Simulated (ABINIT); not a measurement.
# Electron bands of Cl₂

Cl₂ (space group Cmce, No. 64); a = 6.290 Å, b = 4.500 Å and c = 8.210 Å. These bands were computed with PBE in ABINIT (a plane-wave cutoff of 680 eV). Dots are the computed points. Zero is the top of the valence band.

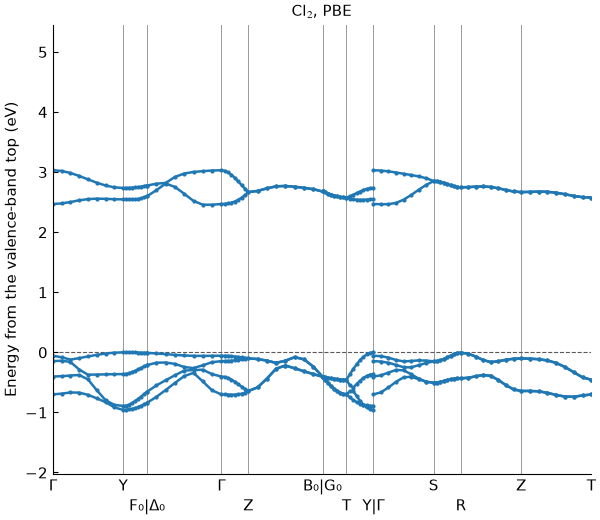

On the lines shown, the highest filled state is at Y, the lowest empty one between Γ and Δ₀ (about 25 % of the way from Γ). That makes an indirect gap of 2.46 eV. Vertical transitions start at 2.51 eV, between Γ and Δ₀ (about 12 % of the way from Γ). Another maximum, at R, lies only 5 meV lower. Another minimum, between Γ and S (about 12 % of the way from Γ), lies only 8 meV higher. The uppermost set of filled bands, four in number, spans 1.0 eV on these lines. Gaps from PBE tend to fall short of measured ones, often by a third or more.

| point | highest filled (eV) | lowest empty (eV) | difference (eV) |
| --- | --- | --- | --- |
| Γ | −0.06 | 2.47 | 2.53 |
| Y | 0.00 | 2.55 | 2.55 |
| F₀ | −0.01 | 2.60 | 2.61 |
| Δ₀ | −0.01 | 2.60 | 2.61 |
| Z | −0.10 | 2.67 | 2.77 |
| B₀ | −0.40 | 2.68 | 3.08 |
| G₀ | −0.40 | 2.68 | 3.08 |
| T | −0.46 | 2.58 | 3.03 |
| S | −0.15 | 2.85 | 3.00 |

Measured cost of this study's runs, whether or not they are used above (ABINIT, PBE, Cl, 4 atoms, cutoff 25 Ha), all on 4 MPI ranks of Arm Neoverse V1, shared host:

| run | k-mesh | wall time |
| --- | --- | --- |
| SCF | 6×6×4 | 32 s |
| bands | – | 36 s |

Each time is that of one step. Some steps read the files of earlier runs, which need not all be listed here.
